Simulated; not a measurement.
# V_N(1) in Be₃N₂ by PBEsol and r²SCAN

An N vacancy (V_N(1)) in Be₃N₂ (P6₃/mmc), in a supercell of 120 atoms, run with PBEsol and with r²SCAN, both on PBEsol geometries, the first with 2 × 2 × 2 k-points, the second with 1 × 1 × 1 k-points. Chemical potentials are those of the pure elements in each functional. For N this is the N-rich limit, where the defect costs the most; other conditions shift all charge states alike. Each panel has its own valence edge at zero. The table lists the levels that lie inside the gap in both.

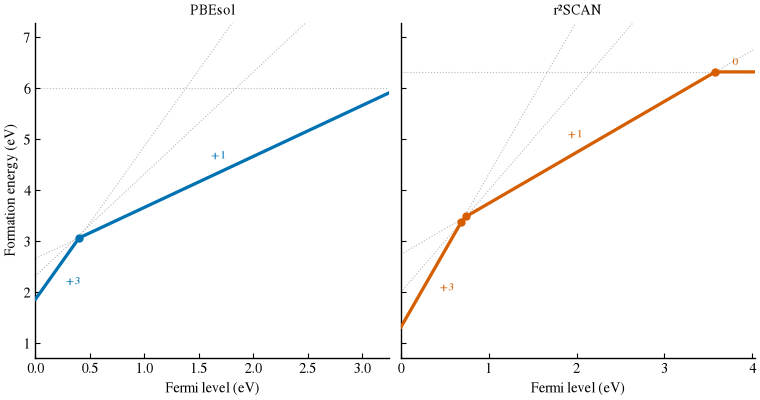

| level above the valence edge (eV) | PBEsol | r²SCAN |
| --- | --- | --- |
| ε(+3/+2) | 0.46 | 0.68 |
| ε(+3/+1) | 0.40 | 0.71 |
| ε(+2/+1) | 0.34 | 0.74 |
| gap | 3.25 | 4.03 |

The gap opens from 3.25 eV in PBEsol to 4.03 eV in r²SCAN. Through the gap the lowest state goes +3 → +1 in PBEsol and +3 → +2 → +1 → 0 in r²SCAN. Of the levels inside both gaps, counted from each one's valence edge, ε(+2/+1) moves the most, up by 0.40 eV. The k-points differ too, so differences of a tenth of an eV needn't come from the functional. Charge states from +3 to 0 were run. Dotted lines continue the other charge states. Whether Be₃N₂ takes this structure at room conditions isn't tested here.

Values given without a source come from calculations.

Wall times in the study that this comes from, which may hold more runs than are used here, all on 4 threads of Arm Neoverse V1, shared host:

| run | level | formula | atoms | charge | k-mesh | cutoff | runs | wall time |
| --- | --- | --- | --- | --- | --- | --- | --- | --- |
| relaxation of atoms | PBEsol, spin-polarised | Be72N47 | 119 | 0 to +2 | 1×1×1 | 420 eV | 2 | 3.2 to 5.7 min each |
| relaxation of atoms | PBEsol | Be72N47 | 119 | +1 to +3 | 1×1×1 | 420 eV | 2 | 82 s to 1.7 min each |
| relaxation of atoms | PBEsol | Be3N2 | 30 | 0 | 2×2×1 | 420 eV | 1 | 2.5 s |
| SCF and bands | PBEsol | Be3N2 | 10 | 0 | 11×11×3 | 420 eV | 2 | 2.8 s each |
| SCF and fields at the nuclei, from a saved state | PBEsol, spin-polarised | Be72N47 | 119 | 0 to +2 | 2×2×2 | 420 eV | 2 | 4.5 to 5 min each |
| SCF, from a saved state | PBEsol | Be72N47 | 119 | +1 to +3 | 2×2×2 | 420 eV | 2 | 2 to 2.4 min each |
| SCF, from a saved state | PBEsol, spin-polarised | Be72N47 | 119 | 0 | 2×2×2 | 420 eV | 3 | 3.8 to 4.6 min each |
| SCF | PBEsol | Be3N2 | 30 | 0 | 4×4×2 | 420 eV | 1 | 3.4 s |
| place-levels (post-processing) | PBEsol | Be72N47 | 119 | 0 | – | – | 1 | 0.69 s |
| SCF | r2SCAN, spin-polarised | Be72N47 | 119 | 0 to +2 | 1×1×1 | 500 eV | 2 | 1.8 to 2 min each |
| SCF | r2SCAN | Be72N47 | 119 | +1 to +3 | 1×1×1 | 500 eV | 2 | 33 to 35 s each |
| SCF | r2SCAN | Be3N2 | 30 | 0 | 2×2×1 | 500 eV | 1 | 3.3 s |
| SCF and bands | r2SCAN | Be3N2 | 10 | 0 | 11×11×3 | 500 eV | 1 | 5.1 s |
| place-levels (post-processing) | r2SCAN | Be72N47 | 119 | 0 | – | – | 1 | 0.37 s |

Each time is that of one step. Some steps read the files of earlier runs, which need not all be listed here.
